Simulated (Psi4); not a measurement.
**N2O (nitrous oxide): HF/3-21G**

Aim: the energy change on altering one bond length of N2O (nitrous oxide) at HF/3-21G, from 2 runs. 

The calculation is run with Psi4 1.11.

**Experimental background.**

NIST CCCBDB quotes, for the gas: dipole moment 0.17 D.

The results are compared with them further down.

### Step 1. The molecule

N2O: 3 atoms, total charge 0, spin state singlet. SMILES: `N#[N+][O-]`. The coordinates come from a PBE0-D4/def2-TZVP relaxation.

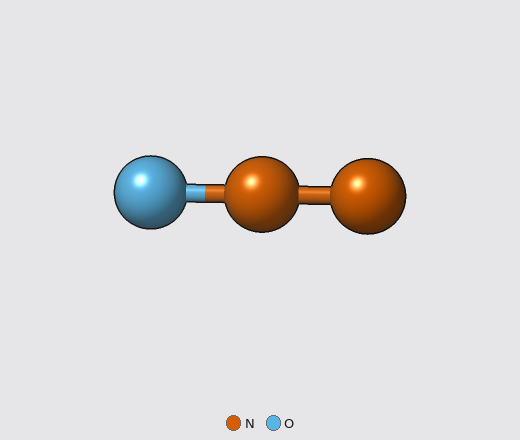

Viewed from a chosen angle; nitrogen orange, oxygen blue.

### Step 2. A single-point energy at HF/3-21G

Input file job.dat:

```
memory 1600 MB

molecule molecule1 {
  0 1
  N     -0.511700     1.001300    -0.167900
  N     -0.008400     0.016500    -0.002800
  O      0.520100    -1.017800     0.170700
  units angstrom
  symmetry c1
  no_reorient
  no_com
}

set basis 3-21G
set puream true
set e_convergence 1e-09
set d_convergence 1e-08
set scf_type pk

energy_value, wavefunction = energy("hf", return_wfn=True)
oeprop(wavefunction, "WIBERG_LOWDIN_INDICES", "LOWDIN_CHARGES", "MAYER_INDICES", title="HF")
```

The run is started by

```
$ psi4 -n 1 job.dat job.out
```

job.out:

```text
Psi4 1.11 release

   => Loading Basis Set <=

    Name: 3-21G
    Role: ORBITAL
    Keyword: BASIS

         ---------------------------------------------------------
                                   SCF
                              RHF Reference
                        1 Threads,   1525 MiB Core
         ---------------------------------------------------------

  ==> Geometry <==

    Molecular point group: c1
    Full point group: C1

    Geometry (in Angstrom), charge = 0, multiplicity = 1:

       Center              X                  Y                   Z               Mass
    ------------   -----------------  -----------------  -----------------  -----------------
         N           -0.511700000000     1.001300000000    -0.167900000000    14.003074004430
         N           -0.008400000000     0.016500000000    -0.002800000000    14.003074004430
         O            0.520100000000    -1.017800000000     0.170700000000    15.994914619570

  Running in c1 symmetry.

  Rotational constants: A = 390967052.88441  B =      0.42712  C =      0.42712 [cm^-1]
  Rotational constants: A = 11720897378123.29297  B =  12804.82837  C =  12804.82835 [MHz]
  Nuclear repulsion =   61.347861729966482

  Charge       = 0
  Multiplicity = 1
  Electrons    = 22
  Nalpha       = 11
  Nbeta        = 11

  ==> Algorithm <==

  SCF Algorithm Type is PK.
  DIIS enabled.
  MOM disabled.
  Fractional occupation disabled.
  Guess Type is SAD.
  Energy threshold   = 1.00e-09
  Density threshold  = 1.00e-08
  Integral threshold = 1.00e-12

  ==> Primary Basis <==

  Basis Set: 3-21G
    Blend: 3-21G
    Number of shells: 15
    Number of basis functions: 27
    Number of Cartesian functions: 27
    Spherical Harmonics?: true
    Max angular momentum: 1

  ==> Integral Setup <==

  Using in-core PK algorithm.
   Calculation information:
      Number of atoms:                   3
      Number of AO shells:              15
      Number of primitives:             27
      Number of atomic orbitals:        27
      Number of basis functions:        27

      Integral cutoff                 1.00e-12
      Number of threads:                 1

  Performing in-core PK
  Using 143262 doubles for integral storage.
  We computed 7029 shell quartets total.
  Whereas there are 7260 unique shell quartets.

  ==> DiskJK: Disk-Based J/K Matrices <==

    J tasked:                  Yes
    K tasked:                  Yes
    wK tasked:                  No
    Memory [MiB]:             1144
    Schwarz Cutoff:          1E-12

  Minimum eigenvalue in the overlap matrix is 6.0187384516E-03.
  Reciprocal condition number of the overlap matrix is 1.9090863447E-03.
    Using symmetric orthogonalization.

  ==> Pre-Iterations <==

  SCF Guess: Superposition of Atomic Densities via on-the-fly atomic UHF (no occupation information).

   -------------------------
    Irrep   Nso     Nmo
   -------------------------
     A         27      27
   -------------------------
    Total      27      27
   -------------------------

  ==> Iterations <==

                        Total Energy        Delta E     RMS |[F,P]|

   @RHF iter SAD:  -182.20639379770205   -1.82206e+02   0.00000e+00
   @RHF iter   1:  -182.49066770557621   -2.84274e-01   1.88330e-02 ADIIS/DIIS
   @RHF iter   2:  -182.53875499373797   -4.80873e-02   1.54370e-02 ADIIS/DIIS
   @RHF iter   3:  -182.59783331516348   -5.90783e-02   2.25275e-03 ADIIS/DIIS
   @RHF iter   4:  -182.59938816091542   -1.55485e-03   1.46862e-03 ADIIS/DIIS
   @RHF iter   5:  -182.60012403003299   -7.35869e-04   2.80052e-04 ADIIS/DIIS
   @RHF iter   6:  -182.60019749260221   -7.34626e-05   6.19084e-05 DIIS
   @RHF iter   7:  -182.60020001857168   -2.52597e-06   1.63809e-05 DIIS
   @RHF iter   8:  -182.60020014248516   -1.23913e-07   3.42710e-06 DIIS
   @RHF iter   9:  -182.60020014747079   -4.98562e-09   4.56898e-07 DIIS
   @RHF iter  10:  -182.60020014758425   -1.13459e-10   3.58825e-08 DIIS
   @RHF iter  11:  -182.60020014758462   -3.69482e-13   3.28092e-09 DIIS
  Energy and wave function converged.

  ==> Post-Iterations <==

    Orbital Energies [Eh]
    ---------------------

    Doubly Occupied:

       1A    -20.549686     2A    -15.779042     3A    -15.635516
       4A     -1.632887     5A     -1.461243     6A     -0.802630
       7A     -0.779201     8A     -0.779201     9A     -0.683319
      10A     -0.470969    11A     -0.470969

    Virtual:

      12A      0.156128    13A      0.156128    14A      0.410782
      15A      0.844308    16A      1.225497    17A      1.225497
      18A      1.347996    19A      1.396670    20A      1.396670
      21A      1.505990    22A      1.792363    23A      1.828089
      24A      1.828089    25A      1.893401    26A      2.608544
      27A      3.736475

    Final Occupation by Irrep:
              A
    DOCC [    11 ]
    NA   [    11 ]
    NB   [    11 ]

  @RHF Final Energy:  -182.60020014758462

   => Energetics <=

    Nuclear Repulsion Energy =             61.3478617299664819
    One-Electron Energy =                -369.8067987045225777
    Two-Electron Energy =                 125.8587368269714659
    Total Energy =                       -182.6002001475846157

Computation Completed

Properties will be evaluated at   0.000000,   0.000000,   0.000000 [a0]

Properties computed using the SCF density matrix

 Multipole Moments:

 ------------------------------------------------------------------------------------
     Multipole            Electronic (a.u.)      Nuclear  (a.u.)        Total (a.u.)
 ------------------------------------------------------------------------------------

 L = 1.  Multiply by 2.5417464519 to convert [e a0] to [Debye]
 Dipole X            :         -1.1168643            0.9828466           -0.1340178
 Dipole Y            :          2.1856843           -1.9233633            0.2623210
 Dipole Z            :         -0.3666017            0.3225762           -0.0440255
 Magnitude           :                                                    0.2978445

 ------------------------------------------------------------------------------------

	total time  =          1 seconds =       0.02 minutes

Properties will be evaluated at   0.000000,   0.000000,   0.000000 [a0]

Properties computed using the HF density matrix

  Lowdin Charges: (a.u.)
   Center  Symbol    Alpha    Beta     Spin     Total
       1     N     3.52460  3.52460  0.00000 -0.04919
       2     N     3.34262  3.34262  0.00000  0.31475
       3     O     4.13278  4.13278  0.00000 -0.26556

  Total alpha = 11.00000, Total beta = 11.00000, Total charge = -0.00000

  Mayer Bond Indices:

  Irrep: 1 Size: 3 x 3

                 1                   2                   3

    1     0.00000000000000     2.17502711653402     0.46344078836319
    2     2.17502711653402     0.00000000000000     1.27051596553862
    3     0.46344078836319     1.27051596553862     0.00000000000000

  Atomic Valences:

 #  #
 Irrep: 1
      1:    2.638467904897205
      2:    3.445543082072640
      3:    1.733956753901813

  Wiberg Bond Indices using Orthogonal Lowdin Orbitals:

  Irrep: 1 Size: 3 x 3

                 1                   2                   3

    1     0.00000000000000     2.67083980659870     0.58115353024256
    2     2.67083980659870     0.00000000000000     1.64467363886206
    3     0.58115353024256     1.64467363886206     0.00000000000000

  Atomic Valences:

 #  #
 Irrep: 1
      1:    3.251993336841257
      2:    4.315513445460752
      3:    2.225827169104615

    Psi4 run time: 0:00:00.35
```

Run time: 1.1 s. Hardware: 1 thread of Intel Xeon 6975P-C (Granite Rapids), shared host; peak memory 0.18 GiB.

### Step 3. The distorted shape, same level

Input file n2o.in:

```
memory 1.6 GB

molecule mol {
  N     -1.145919     2.242498    -0.376106
  N     -0.642619     1.257698    -0.211006
  O      0.520100    -1.017800     0.170700
  symmetry c1
}

set globals {
  puream        true
  e_convergence 1e-09
  d_convergence 1e-08
  scf_type      pk
}

energy_value, wavefunction = energy('hf/3-21G', return_wfn=True)
oeprop(wavefunction, 'WIBERG_LOWDIN_INDICES', 'DIPOLE', 'MULLIKEN_CHARGES')
```

The run is started by

```
$ psi4 -n 1 n2o.in n2o.out
```

n2o.out:

```text
[...]
  Running in c1 symmetry.
[...]
  Nuclear repulsion =   42.663102517428712
[...]
  Multiplicity = 1
[...]
  Nalpha       = 11
  Nbeta        = 11
[...]
    Number of basis functions: 27
[...]
   @RHF iter   1:  -182.31302440188202   -1.36222e+00   1.79394e-02 DIIS/ADIIS
[...]
   @RHF iter  11:  -182.56916982662767   -1.19371e-12   8.35437e-09 DIIS
[...]
    Orbital Energies [Eh]
    ---------------------
    Doubly Occupied:
       1A    -20.553774     2A    -15.635094     3A    -15.634717
       4A     -1.502578     5A     -1.210453     6A     -0.781363
       7A     -0.625583     8A     -0.616534     9A     -0.616534
      10A     -0.536936    11A     -0.536936
[...]
  @RHF Final Energy:  -182.56916982662767
   => Energetics <=
    Nuclear Repulsion Energy =             42.6631025174287117
    One-Electron Energy =                -333.9635417264044577
    Two-Electron Energy =                 108.7312693823480316
    Total Energy =                       -182.5691698266276717
[...]
 Multipole Moments:
 ------------------------------------------------------------------------------------
     Multipole            Electronic (a.u.)      Nuclear  (a.u.)        Total (a.u.)
 ------------------------------------------------------------------------------------
 L = 1.  Multiply by 2.5417464519 to convert [e a0] to [Debye]
 Dipole X            :          0.0000067           -0.0000010            0.0000057
 Dipole Y            :          0.0000082           -0.0000012            0.0000070
 Dipole Z            :          0.1273608           -0.0162482            0.1111126
 Magnitude           :                                                    0.1111126
[...]
  Mulliken Charges: (a.u.)
   Center  Symbol    Alpha    Beta     Spin     Total
       1     N     3.49083  3.49083  0.00000  0.01834
       2     N     3.50460  3.50460  0.00000 -0.00920
       3     O     4.00457  4.00457  0.00000 -0.00913
   Total alpha = 11.00000, Total beta = 11.00000, Total charge = -0.00000
  Wiberg Bond Indices using Orthogonal Lowdin Orbitals:
[...]
```

It took 1.1 s on 1 thread of Intel Xeon 6975P-C (Granite Rapids), shared host; peak memory 0.18 GiB.

### Step 4. Outcome

At HF/3-21G:

| quantity | value |
| --- | --- |
| first shape: total energy | -182.60020 Eh |
| first shape: dipole moment | 0.76 D |
| first shape: HOMO energy | -12.82 eV |
| first shape: LUMO energy | 4.25 eV |
| first shape: HOMO–LUMO gap | 17.06 eV |
| distorted shape: total energy | -182.56917 Eh |
| distorted shape: dipole moment | 0.28 D |
| distorted shape: HOMO energy | -14.61 eV |
| distorted shape: LUMO energy | 1.59 eV |
| distorted shape: HOMO–LUMO gap | 16.20 eV |
| energy change with the N2–O3 bond stretched from 1.174 to 2.584 Å | 0.844 eV |

In words: With the N2–O3 bond stretched from 1.174 to 2.584 Å the energy rises by 0.84 eV (19.5 kcal/mol). The first shape isn't relaxed at this level, so the change isn't measured from a minimum. A restricted reference can't describe the breaking bond well at this length. Experiment gives 0.17 D for the dipole moment (NIST CCCBDB), so the computed value is 0.59 D (345 %) too high.
